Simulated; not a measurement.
# Relaxation around Zn on the Si site in SiO₂

Zn on the Si site in SiO₂, a crystal with space group P3₁21: charge state +1, in a supercell of 72 atoms whose total spin moment was set to 3 μB. The atoms were relaxed with r²SCAN.

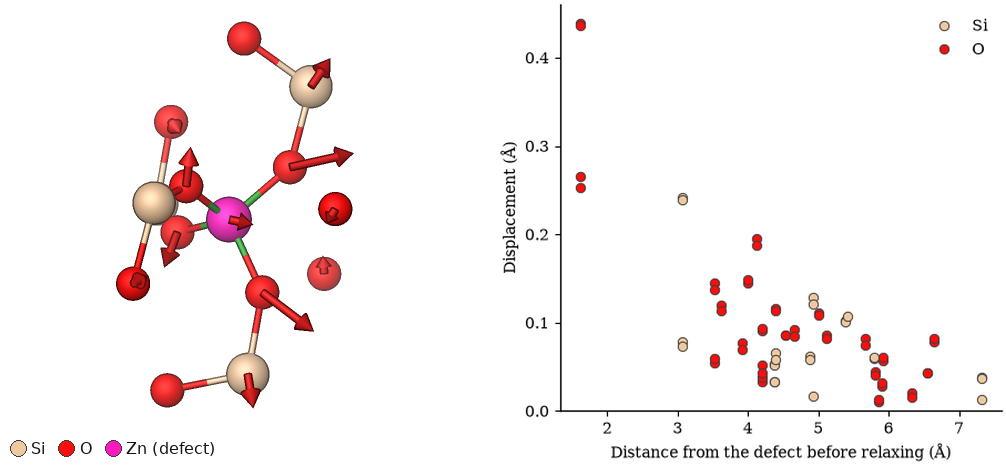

Left: the surroundings of the defect before relaxing, with arrows 3 times as long as the displacements. Right: how far each other atom moves.

The nearest neighbours of the Zn atom are four O. Their distance from it grows from 1.61 to 1.88 Å on average. Zn itself leaves the site's centre by 0.16 Å. The largest displacement of another atom is 0.44 Å; beyond 4.9 Å, half the shortest distance between a defect and its periodic image, no atom moves by more than 0.13 Å.

The run (relaxation of atoms, r2SCAN, spin-polarised, ZnSi23O48, 72 atoms, charge +1, k-mesh 1×1×1, cutoff 500 eV) took 12 min on 4 threads of Intel Xeon Platinum 8259CL at 2.50GHz (Skylake/Cascade Lake), shared host.
